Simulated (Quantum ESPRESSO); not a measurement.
# Counting the atoms in a cell of CoTe₂

CoTe₂ in the orthorhombic space group Pnnm, a = 5.230 Å, b = 6.281 Å and c = 3.884 Å. The picture shows the structure after relaxing cell and atoms with LDA+U in Quantum ESPRESSO.

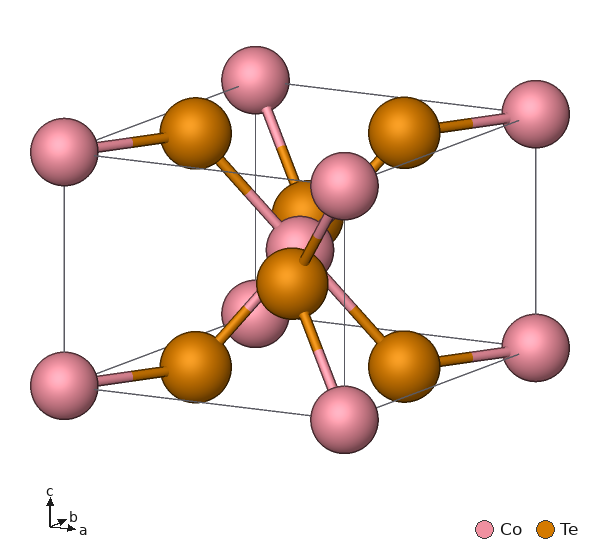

An atom on a face belongs half to this cell, one on an edge a quarter and one at a corner an eighth, since the neighbouring cells share it. That gives:

| element | place | drawn | share of each | atoms |
| --- | --- | --- | --- | --- |
| Co | at a corner | 8 | 1/8 | 1 |
| Co | inside | 1 | 1 | 1 |
| Te | on a face | 4 | 1/2 | 2 |
| Te | inside | 2 | 1 | 2 |

So the cell holds 2 Co and 4 Te, which is two formula units of CoTe₂.

Its volume is 127.58 Å³ and the atoms in it weigh 628.27 u, so the density is 628.27 × 1.6605 / 127.58 = 8.18 g/cm³.

Cost of the run (Quantum ESPRESSO's pw.x, cell relaxation, LDA+U, spin-polarised, CoTe2, 6 atoms, k-mesh 4×4×6, cutoff 612.3 eV): 7.3 min of wall time on 4 MPI ranks of Intel Xeon 6975P-C (Granite Rapids), shared host.

[This study's Quantum ESPRESSO runs used version 7.5.]
